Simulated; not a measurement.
# MgSe+ (quartet): PBE, r2SCAN, PBE0, B3LYP, wB97X-V, wB97M-V, B2PLYP, RPA-PBE over vertical gaps between states, cc-pVDZ

Aim: run MgSe+ (quartet) with these functionals over vertical gaps between states, and hold them against the top wave-function level at the same points.

Method: cc-pVDZ, all electrons in the functionals, frozen cores in the correlation of double hybrids and RPA; program: unnamed code, Gaussian basis.

To be run: PBE, r2SCAN, PBE0, B3LYP, wB97X-V, wB97M-V, B2PLYP, RPA-PBE, at charge 1, quartet; charge 1, doublet; charge 1, sextet.

16 further runs of the same task are left out: 8 for a known fault of the program, 3 that didn't finish, 5 set aside as unsound or not needed.

## (1) The system

The geometry is a PBE0/def2-TZVP stationary point (not a proven minimum). No spin-orbit coupling is included. The filled d shell of Se may be among the frozen orbitals whatever the setting's name suggests; the logs give the count.

2 atoms, charge 1, spin multiplicity 4.

Atoms are counted from 1 here; the program's logs count them from 0.

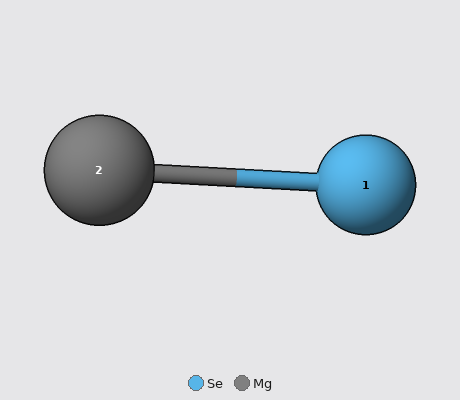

The geometry (selenium blue, magnesium grey); atoms are numbered from 1 in the order of the file.

No dispersion term is added; wB97X-V, wB97M-V hold VV10 nonlocal correlation. B3LYP takes the VWN-RPA correlation.

The geometry shown and the zero of energy belong to the point charge 1, quartet. The yardstick, FCI, and other wave-function levels (R restricted, U unrestricted, valence and pair active spaces) come from earlier runs.

## (2) PBE, charge 1, quartet

Contents of in.yaml:

```yaml
crystal:
  periodic: [false, false, false]
  atoms:
    - {symbol: Se, position_ang: [0.000000, 0.000000, 0.000000]}
    - {symbol: Mg, position_ang: [0.000000, 0.000000, 2.864300]}
basis:
  gaussian: {orbitals: cc-pVDZ}
total_charge: 1
magnetization: {spin_polarized: true, initial_magnetization: 3}
hamiltonian: {xc: {name: PBE}}
output: {orbitals: {seedname: orbitals}}
```

Command:

```sh
dft run in.yaml --threads 1 --pin off --events-out ev --progress --plain --max-ram 2393MiB
```

What it wrote:

```text
Functional definition: PBE
  name "PBE"
  cite "Perdew, Burke & Ernzerhof, Phys. Rev. Lett. 77, 3865 (1996) doi:10.1103/PhysRevLett.77.3865"
  parent pbe
  parameter kappa = 0.804
  parameter beta = 0.06672455060314922
  exchange = pbe_x(kappa = kappa, mu = beta*pi^2/3)
  correlation = pbe_c(beta = beta)
493 factors; integrals over basis functions are off by at most 8.8e-4 eV
mean field evaluation 1: about -70769.3376 eV, gradient 1.4e1 eV
mean field evaluation 2: about -70766.6207 eV, gradient 2.2e1 eV
mean field evaluation 4: about -70771.3394 eV, gradient 9.9e-1 eV
mean field evaluation 8: about -70771.3477 eV, gradient 3.5e-3 eV
mean field evaluation 16: about -70770.1757 eV, gradient 1.1e-1 eV
mean field -70771.34773082 eV, -2600.7990585654 hartree, gradient 6.1e-5 eV, S^2 3.753151; 5 other end points of the search recorded, 0 dependent functions left out
reference -70771.34777168 eV, -2600.7990600670 hartree; 24, 21 occupied and 21, 24 virtual orbitals, 493 factors
Total energy: -70771.34777168 eV, -2600.7990600670 hartree
```

It took 2.6 s on 1 thread of Arm Neoverse V2, shared host.

From the report: ⟨S²⟩ of the determinant 3.753 (pure quartet: 3.75).

## (3) PBE, charge 1, doublet

Edit in.yaml of step 2 so:

```diff
@@ -8,3 +8,3 @@
 total_charge: 1
-magnetization: {spin_polarized: true, initial_magnetization: 3}
+magnetization: {spin_polarized: true, initial_magnetization: 1}
 hamiltonian: {xc: {name: PBE}}
```

Same command.

What it wrote, shortened:

```text
Functional definition: PBE
  name "PBE"
  cite "Perdew, Burke & Ernzerhof, Phys. Rev. Lett. 77, 3865 (1996) doi:10.1103/PhysRevLett.77.3865"
  parent pbe
[...]
493 factors; integrals over basis functions are off by at most 8.8e-4 eV
[...]
mean field -70771.78903202 eV, -2600.8152760851 hartree, gradient 5.2e-6 eV, S^2 0.963492; 19 other end points of the search recorded, 0 dependent functions left out
reference -70771.78907053 eV, -2600.8152775004 hartree; 23, 22 occupied and 22, 23 virtual orbitals, 493 factors
Total energy: -70771.78907053 eV, -2600.8152775004 hartree
```

It took 9.5 s on 1 thread of Arm Neoverse V2, shared host.

From the report: ⟨S²⟩ of the determinant 0.963 (pure doublet: 0.75).

From charge 1, quartet: -0.441 eV.

## (4) PBE, charge 1, sextet

Edit in.yaml of step 3 so:

```diff
@@ -8,3 +8,3 @@
 total_charge: 1
-magnetization: {spin_polarized: true, initial_magnetization: 1}
+magnetization: {spin_polarized: true, initial_magnetization: 5}
 hamiltonian: {xc: {name: PBE}}
```

The command is unchanged.

What it wrote:

```text
Functional definition: PBE
  name "PBE"
  cite "Perdew, Burke & Ernzerhof, Phys. Rev. Lett. 77, 3865 (1996) doi:10.1103/PhysRevLett.77.3865"
  parent pbe
  parameter kappa = 0.804
  parameter beta = 0.06672455060314922
  exchange = pbe_x(kappa = kappa, mu = beta*pi^2/3)
  correlation = pbe_c(beta = beta)
493 factors; integrals over basis functions are off by at most 8.8e-4 eV
mean field evaluation 1: about -70764.5392 eV, gradient 4.7e0 eV
mean field evaluation 2: about -70764.6222 eV, gradient 3.5e0 eV
mean field evaluation 4: about -70764.6960 eV, gradient 1.1e-1 eV
mean field evaluation 8: about -70764.6948 eV, gradient 1.5e-3 eV
mean field evaluation 16: about -70764.6948 eV, gradient 2.8e-2 eV
mean field evaluation 32: about -70764.6411 eV, gradient 1.4e0 eV
mean field -70764.69476510 eV, -2600.5545665845 hartree, gradient 2.4e-5 eV, S^2 8.750269; 6 other end points of the search recorded, 0 dependent functions left out
reference -70764.69480475 eV, -2600.5545680417 hartree; 25, 20 occupied and 20, 25 virtual orbitals, 493 factors
Total energy: -70764.69480475 eV, -2600.5545680417 hartree
```

It took 2.8 s on 1 thread of Arm Neoverse V2, shared host.

From the report: ⟨S²⟩ of the determinant 8.750 (pure sextet: 8.75).

From charge 1, quartet: +6.653 eV.

## (5) r2SCAN, charge 1, quartet

Contents of in.yaml:

```yaml
crystal:
  periodic: [false, false, false]
  atoms:
    - {symbol: Se, position_ang: [0.000000, 0.000000, 0.000000]}
    - {symbol: Mg, position_ang: [0.000000, 0.000000, 2.864300]}
basis:
  gaussian: {orbitals: cc-pVDZ}
total_charge: 1
magnetization: {spin_polarized: true, initial_magnetization: 3}
hamiltonian: {xc: {name: r2SCAN}}
```

Launched as before.

What it wrote:

```text
Functional definition: r2SCAN
  name "r2SCAN"
  cite "Furness, Kaplan, Ning, Perdew & Sun, J. Phys. Chem. Lett. 11, 8208 (2020) doi:10.1021/acs.jpclett.0c02405"
  cite "Furness, Kaplan, Ning, Perdew & Sun, J. Phys. Chem. Lett. 11, 9248 (2020) doi:10.1021/acs.jpclett.0c03077"
  parent r2scan
  parameter k0 = 0.174
  parameter k1 = 0.065
  parameter a1 = 4.9479
  exchange = r2scan_x(k0 = k0, k1 = k1, a1 = a1)
  correlation = r2scan_c
493 factors; integrals over basis functions are off by at most 8.8e-4 eV
mean field evaluation 1: about -70781.8468 eV, gradient 1.3e1 eV
mean field evaluation 2: about -70781.5477 eV, gradient 1.5e1 eV
mean field evaluation 4: about -70783.5180 eV, gradient 6.0e-1 eV
mean field evaluation 8: about -70783.5201 eV, gradient 6.2e-3 eV
mean field evaluation 16: about -70783.5201 eV, gradient 4.8e-5 eV
mean field -70783.52007399 eV, -2601.2463839261 hartree, gradient 4.8e-5 eV, S^2 3.756898; 1 other end points of the search recorded, 0 dependent functions left out
reference -70783.52009303 eV, -2601.2463846257 hartree; 24, 21 occupied and 21, 24 virtual orbitals, 493 factors
Total energy: -70783.52009303 eV, -2601.2463846257 hartree
```

It took 3 s on 1 thread of Arm Neoverse V2, shared host.

From the report: ⟨S²⟩ of the determinant 3.757 (pure quartet: 3.75).

## (6) r2SCAN, charge 1, doublet

Edit in.yaml of step 5 so:

```diff
@@ -8,3 +8,3 @@
 total_charge: 1
-magnetization: {spin_polarized: true, initial_magnetization: 3}
+magnetization: {spin_polarized: true, initial_magnetization: 1}
 hamiltonian: {xc: {name: r2SCAN}}
```

The command is unchanged.

What it wrote, shortened:

```text
Functional definition: r2SCAN
  name "r2SCAN"
  cite "Furness, Kaplan, Ning, Perdew & Sun, J. Phys. Chem. Lett. 11, 8208 (2020) doi:10.1021/acs.jpclett.0c02405"
  cite "Furness, Kaplan, Ning, Perdew & Sun, J. Phys. Chem. Lett. 11, 9248 (2020) doi:10.1021/acs.jpclett.0c03077"
  parent r2scan
[...]
493 factors; integrals over basis functions are off by at most 8.8e-4 eV
[...]
mean field -70783.81761174 eV, -2601.2573182365 hartree, gradient 5.5e-6 eV, S^2 1.053341; 19 other end points of the search recorded, 0 dependent functions left out
reference -70783.81762961 eV, -2601.2573188934 hartree; 23, 22 occupied and 22, 23 virtual orbitals, 493 factors
Total energy: -70783.81762961 eV, -2601.2573188934 hartree
```

It took 22 s on 1 thread of Arm Neoverse V2, shared host.

From the report: ⟨S²⟩ of the determinant 1.053 (pure doublet: 0.75).

From charge 1, quartet: -0.298 eV.

## (7) r2SCAN, charge 1, sextet

Edit in.yaml of step 6 so:

```diff
@@ -8,3 +8,4 @@
 total_charge: 1
-magnetization: {spin_polarized: true, initial_magnetization: 1}
+magnetization: {spin_polarized: true, initial_magnetization: 5}
 hamiltonian: {xc: {name: r2SCAN}}
+output: {forces: true}
```

The command is unchanged.

What it wrote, shortened:

```text
Functional definition: r2SCAN
  name "r2SCAN"
  cite "Furness, Kaplan, Ning, Perdew & Sun, J. Phys. Chem. Lett. 11, 8208 (2020) doi:10.1021/acs.jpclett.0c02405"
  cite "Furness, Kaplan, Ning, Perdew & Sun, J. Phys. Chem. Lett. 11, 9248 (2020) doi:10.1021/acs.jpclett.0c03077"
  parent r2scan
[...]
493 factors; integrals over basis functions are off by at most 8.8e-4 eV
[...]
mean field -70776.84806853 eV, -2601.0011922478 hartree, gradient 3.2e-5 eV, S^2 8.750454; 6 other end points of the search recorded, 0 dependent functions left out
[...]
reference -70776.84808551 eV, -2601.0011928717 hartree; 25, 20 occupied and 20, 25 virtual orbitals, 493 factors
Total energy: -70776.84808551 eV, -2601.0011928717 hartree
Atom 0 at     0.000000     0.000000     0.000000 Å, force    -0.000000    -0.000000    -1.924646 eV/Å
Atom 1 at     0.000000     0.000000     2.864300 Å, force     0.000000     0.000000     1.924646 eV/Å
Dipole moment:    -0.000000    -0.000000    -0.460077 e Å
```

It took 8.5 s on 1 thread of Arm Neoverse V2, shared host.

From the report: ⟨S²⟩ of the determinant 8.750 (pure sextet: 8.75).

From charge 1, quartet: +6.672 eV.

## (8) PBE0, charge 1, quartet

Edit in.yaml of step 7 so:

```diff
@@ -8,4 +8,4 @@
 total_charge: 1
-magnetization: {spin_polarized: true, initial_magnetization: 5}
-hamiltonian: {xc: {name: r2SCAN}}
-output: {forces: true}
+magnetization: {spin_polarized: true, initial_magnetization: 3}
+hamiltonian: {xc: {name: PBE0}}
+output: {orbitals: {seedname: orbitals}}
```

Launched as before.

What it wrote:

```text
Functional definition: PBE0
  name "PBE0"
  cite "Adamo & Barone, J. Chem. Phys. 110, 6158 (1999) doi:10.1063/1.478522"
  cite "Perdew, Burke & Ernzerhof, Phys. Rev. Lett. 77, 3865 (1996) doi:10.1103/PhysRevLett.77.3865"
  parent pbe
  parameter a = 0.25
  parameter kappa = 0.804
  parameter beta = 0.06672455060314922
  exchange = (1 - a)*pbe_x(kappa = kappa, mu = beta*pi^2/3) + a*exact_x
  correlation = pbe_c(beta = beta)
493 factors; integrals over basis functions are off by at most 8.8e-4 eV
mean field evaluation 1: about -70772.7203 eV, gradient 1.2e1 eV
mean field evaluation 2: about -70773.3232 eV, gradient 1.0e1 eV
mean field evaluation 4: about -70774.0327 eV, gradient 2.3e-1 eV
mean field evaluation 8: about -70774.0441 eV, gradient 3.7e-3 eV
mean field evaluation 16: about -70773.9474 eV, gradient 1.2e0 eV
mean field -70774.04407131 eV, -2600.8981472507 hartree, gradient 3.0e-5 eV, S^2 3.755123; 1 other end points of the search recorded, 0 dependent functions left out
reference -70774.04410202 eV, -2600.8981483790 hartree; 24, 21 occupied and 21, 24 virtual orbitals, 493 factors
Total energy: -70774.04410202 eV, -2600.8981483790 hartree
```

Run time: 1.9 s. Hardware: 1 thread of Arm Neoverse V2, shared host.

From the report: ⟨S²⟩ of the determinant 3.755 (pure quartet: 3.75).

## (9) PBE0, charge 1, doublet

Edit in.yaml of step 8 so:

```diff
@@ -8,3 +8,3 @@
 total_charge: 1
-magnetization: {spin_polarized: true, initial_magnetization: 3}
+magnetization: {spin_polarized: true, initial_magnetization: 1}
 hamiltonian: {xc: {name: PBE0}}
```

Launched as before.

What it wrote, shortened:

```text
Functional definition: PBE0
  name "PBE0"
  cite "Adamo & Barone, J. Chem. Phys. 110, 6158 (1999) doi:10.1063/1.478522"
  cite "Perdew, Burke & Ernzerhof, Phys. Rev. Lett. 77, 3865 (1996) doi:10.1103/PhysRevLett.77.3865"
  parent pbe
[...]
493 factors; integrals over basis functions are off by at most 8.8e-4 eV
[...]
mean field -70774.29449703 eV, -2600.9073502261 hartree, gradient 9.6e-6 eV, S^2 0.927148; 10 other end points of the search recorded, 0 dependent functions left out
reference -70774.29452612 eV, -2600.9073512951 hartree; 23, 22 occupied and 22, 23 virtual orbitals, 493 factors
Total energy: -70774.29452612 eV, -2600.9073512951 hartree
```

Wall time 7.5 s (1 thread of Arm Neoverse V2, shared host).

From the report: ⟨S²⟩ of the determinant 0.927 (pure doublet: 0.75).

From charge 1, quartet: -0.250 eV.

## (10) PBE0, charge 1, sextet

Edit in.yaml of step 9 so:

```diff
@@ -8,4 +8,4 @@
 total_charge: 1
-magnetization: {spin_polarized: true, initial_magnetization: 1}
+magnetization: {spin_polarized: true, initial_magnetization: 5}
 hamiltonian: {xc: {name: PBE0}}
-output: {orbitals: {seedname: orbitals}}
+output: {forces: true, orbitals: {seedname: orbitals}}
```

The command is unchanged.

What it wrote, shortened:

```text
Functional definition: PBE0
  name "PBE0"
  cite "Adamo & Barone, J. Chem. Phys. 110, 6158 (1999) doi:10.1063/1.478522"
  cite "Perdew, Burke & Ernzerhof, Phys. Rev. Lett. 77, 3865 (1996) doi:10.1103/PhysRevLett.77.3865"
  parent pbe
[...]
493 factors; integrals over basis functions are off by at most 8.8e-4 eV
[...]
mean field -70767.44446109 eV, -2600.6556160483 hartree, gradient 2.1e-5 eV, S^2 8.750320; 3 other end points of the search recorded, 0 dependent functions left out
[...]
reference -70767.44449085 eV, -2600.6556171421 hartree; 25, 20 occupied and 20, 25 virtual orbitals, 493 factors
Total energy: -70767.44449085 eV, -2600.6556171421 hartree
Atom 0 at     0.000000     0.000000     0.000000 Å, force    -0.000000    -0.000000    -1.935105 eV/Å
Atom 1 at     0.000000     0.000000     2.864300 Å, force     0.000000     0.000000     1.935105 eV/Å
Dipole moment:    -0.000000    -0.000000    -0.445068 e Å
```

Run time: 3.6 s. Hardware: 1 thread of Arm Neoverse V2, shared host.

From the report: ⟨S²⟩ of the determinant 8.750 (pure sextet: 8.75).

From charge 1, quartet: +6.600 eV.

## (11) B3LYP, charge 1, quartet

Contents of in.yaml:

```yaml
crystal:
  periodic: [false, false, false]
  atoms:
    - {symbol: Se, position_ang: [0.000000, 0.000000, 0.000000]}
    - {symbol: Mg, position_ang: [0.000000, 0.000000, 2.864300]}
basis:
  gaussian: {orbitals: cc-pVDZ}
total_charge: 1
magnetization: {spin_polarized: true, initial_magnetization: 3}
hamiltonian: {xc: {name: B3LYP}}
```

Same command.

What it wrote, shortened:

```text
Functional definition: B3LYP
  name "B3LYP"
  cite "Stephens, Devlin, Chabalowski & Frisch, J. Phys. Chem. 98, 11623 (1994) doi:10.1021/j100096a001"
  cite "Becke, Phys. Rev. A 38, 3098 (1988) doi:10.1103/PhysRevA.38.3098"
  cite "Lee, Yang & Parr, Phys. Rev. B 37, 785 (1988) doi:10.1103/PhysRevB.37.785"
  cite "Vosko, Wilk & Nusair, Can. J. Phys. 58, 1200 (1980) doi:10.1139/p80-159"
[...]
493 factors; integrals over basis functions are off by at most 8.8e-4 eV
[...]
mean field -70786.07432848 eV, -2601.3402510471 hartree, gradient 2.5e-5 eV, S^2 3.754008; 1 other end points of the search recorded, 0 dependent functions left out
reference -70786.07452698 eV, -2601.3402583420 hartree; 24, 21 occupied and 21, 24 virtual orbitals, 493 factors
Total energy: -70786.07452698 eV, -2601.3402583420 hartree
```

Wall time 1.9 s (1 thread of Arm Neoverse V2, shared host).

From the report: ⟨S²⟩ of the determinant 3.754 (pure quartet: 3.75).

## (12) B3LYP, charge 1, doublet

Edit in.yaml of step 11 so:

```diff
@@ -8,3 +8,3 @@
 total_charge: 1
-magnetization: {spin_polarized: true, initial_magnetization: 3}
+magnetization: {spin_polarized: true, initial_magnetization: 1}
 hamiltonian: {xc: {name: B3LYP}}
```

Same command.

What it wrote, shortened:

```text
Functional definition: B3LYP
  name "B3LYP"
  cite "Stephens, Devlin, Chabalowski & Frisch, J. Phys. Chem. 98, 11623 (1994) doi:10.1021/j100096a001"
  cite "Becke, Phys. Rev. A 38, 3098 (1988) doi:10.1103/PhysRevA.38.3098"
  cite "Lee, Yang & Parr, Phys. Rev. B 37, 785 (1988) doi:10.1103/PhysRevB.37.785"
  cite "Vosko, Wilk & Nusair, Can. J. Phys. 58, 1200 (1980) doi:10.1139/p80-159"
[...]
493 factors; integrals over basis functions are off by at most 8.8e-4 eV
[...]
mean field -70786.43134381 eV, -2601.3533711186 hartree, gradient 4.8e-6 eV, S^2 0.922564; 16 other end points of the search recorded, 0 dependent functions left out
reference -70786.43154705 eV, -2601.3533785875 hartree; 23, 22 occupied and 22, 23 virtual orbitals, 493 factors
Total energy: -70786.43154705 eV, -2601.3533785875 hartree
```

Wall time 10 s (1 thread of Arm Neoverse V2, shared host).

From the report: ⟨S²⟩ of the determinant 0.923 (pure doublet: 0.75).

From charge 1, quartet: -0.357 eV.

## (13) B3LYP, charge 1, sextet

Edit in.yaml of step 12 so:

```diff
@@ -8,3 +8,3 @@
 total_charge: 1
-magnetization: {spin_polarized: true, initial_magnetization: 1}
+magnetization: {spin_polarized: true, initial_magnetization: 5}
 hamiltonian: {xc: {name: B3LYP}}
```

The command is unchanged.

What it wrote, shortened:

```text
Functional definition: B3LYP
  name "B3LYP"
  cite "Stephens, Devlin, Chabalowski & Frisch, J. Phys. Chem. 98, 11623 (1994) doi:10.1021/j100096a001"
  cite "Becke, Phys. Rev. A 38, 3098 (1988) doi:10.1103/PhysRevA.38.3098"
  cite "Lee, Yang & Parr, Phys. Rev. B 37, 785 (1988) doi:10.1103/PhysRevB.37.785"
  cite "Vosko, Wilk & Nusair, Can. J. Phys. 58, 1200 (1980) doi:10.1139/p80-159"
[...]
493 factors; integrals over basis functions are off by at most 8.8e-4 eV
[...]
mean field -70779.18344744 eV, -2601.0870158397 hartree, gradient 2.2e-5 eV, S^2 8.750304; 3 other end points of the search recorded, 0 dependent functions left out
reference -70779.18366022 eV, -2601.0870236594 hartree; 25, 20 occupied and 20, 25 virtual orbitals, 493 factors
Total energy: -70779.18366022 eV, -2601.0870236594 hartree
```

It took 3.1 s on 1 thread of Arm Neoverse V2, shared host.

From the report: ⟨S²⟩ of the determinant 8.750 (pure sextet: 8.75).

From charge 1, quartet: +6.891 eV.

## (14) wB97X-V, charge 1, quartet

Edit in.yaml of step 13 so:

```diff
@@ -8,3 +8,3 @@
 total_charge: 1
-magnetization: {spin_polarized: true, initial_magnetization: 5}
-hamiltonian: {xc: {name: B3LYP}}
+magnetization: {spin_polarized: true, initial_magnetization: 3}
+hamiltonian: {xc: {name: wB97X-V}}
```

Same command.

What it wrote, shortened:

```text
Functional definition: wB97X-V
  name "wB97X-V"
  cite "Mardirossian & Head-Gordon, Phys. Chem. Chem. Phys. 16, 9904 (2014) doi:10.1039/C3CP54374A"
  cite "Becke, J. Chem. Phys. 107, 8554 (1997) doi:10.1063/1.475007"
  cite "Vydrov & Van Voorhis, J. Chem. Phys. 133, 244103 (2010) doi:10.1063/1.3521275"
[...]
      + integral(e_c_pw_opposite_spin*poly(b97_u_opposite, cos0, cos1)) + vv10(b, c)
493 factors; integrals over basis functions are off by at most 8.8e-4 eV
135 factors; integrals over basis functions are off by at most 7.2e-5 eV
[...]
mean field -70777.38943068 eV, -2601.0210869399 hartree, gradient 5.2e-5 eV, S^2 3.756366; 1 other end points of the search recorded, 0 dependent functions left out
reference -70777.38943250 eV, -2601.0210870069 hartree; 24, 21 occupied and 21, 24 virtual orbitals, 493 factors
Total energy: -70777.38943250 eV, -2601.0210870069 hartree
```

Wall time 6.5 s (1 thread of Arm Neoverse V2, shared host).

From the report: ⟨S²⟩ of the determinant 3.756 (pure quartet: 3.75).

## (15) wB97X-V, charge 1, doublet

Edit in.yaml of step 14 so:

```diff
@@ -8,3 +8,3 @@
 total_charge: 1
-magnetization: {spin_polarized: true, initial_magnetization: 3}
+magnetization: {spin_polarized: true, initial_magnetization: 1}
 hamiltonian: {xc: {name: wB97X-V}}
```

The command is unchanged.

What it wrote, shortened:

```text
Functional definition: wB97X-V
  name "wB97X-V"
  cite "Mardirossian & Head-Gordon, Phys. Chem. Chem. Phys. 16, 9904 (2014) doi:10.1039/C3CP54374A"
  cite "Becke, J. Chem. Phys. 107, 8554 (1997) doi:10.1063/1.475007"
  cite "Vydrov & Van Voorhis, J. Chem. Phys. 133, 244103 (2010) doi:10.1063/1.3521275"
[...]
      + integral(e_c_pw_opposite_spin*poly(b97_u_opposite, cos0, cos1)) + vv10(b, c)
493 factors; integrals over basis functions are off by at most 8.8e-4 eV
135 factors; integrals over basis functions are off by at most 7.2e-5 eV
[...]
mean field -70777.65745214 eV, -2601.0309365467 hartree, gradient 1.4e-5 eV, S^2 0.817380; 4 other end points of the search recorded, 0 dependent functions left out
reference -70777.65745073 eV, -2601.0309364949 hartree; 23, 22 occupied and 22, 23 virtual orbitals, 493 factors
Total energy: -70777.65745073 eV, -2601.0309364949 hartree
```

It took 12 s on 1 thread of Arm Neoverse V2, shared host.

From the report: ⟨S²⟩ of the determinant 0.817 (pure doublet: 0.75).

From charge 1, quartet: -0.268 eV.

## (16) wB97X-V, charge 1, sextet

Edit in.yaml of step 15 so:

```diff
@@ -8,3 +8,3 @@
 total_charge: 1
-magnetization: {spin_polarized: true, initial_magnetization: 1}
+magnetization: {spin_polarized: true, initial_magnetization: 5}
 hamiltonian: {xc: {name: wB97X-V}}
```

The command is unchanged.

What it wrote, shortened:

```text
Functional definition: wB97X-V
  name "wB97X-V"
  cite "Mardirossian & Head-Gordon, Phys. Chem. Chem. Phys. 16, 9904 (2014) doi:10.1039/C3CP54374A"
  cite "Becke, J. Chem. Phys. 107, 8554 (1997) doi:10.1063/1.475007"
  cite "Vydrov & Van Voorhis, J. Chem. Phys. 133, 244103 (2010) doi:10.1063/1.3521275"
[...]
      + integral(e_c_pw_opposite_spin*poly(b97_u_opposite, cos0, cos1)) + vv10(b, c)
493 factors; integrals over basis functions are off by at most 8.8e-4 eV
135 factors; integrals over basis functions are off by at most 7.2e-5 eV
[...]
mean field -70770.50464317 eV, -2600.7680756657 hartree, gradient 3.6e-5 eV, S^2 8.750323; 2 other end points of the search recorded, 0 dependent functions left out
reference -70770.50464636 eV, -2600.7680757827 hartree; 25, 20 occupied and 20, 25 virtual orbitals, 493 factors
Total energy: -70770.50464636 eV, -2600.7680757827 hartree
```

Wall time 10 s (1 thread of Arm Neoverse V2, shared host).

From the report: ⟨S²⟩ of the determinant 8.750 (pure sextet: 8.75).

From charge 1, quartet: +6.885 eV.

(Continued in part 2 of 2.)
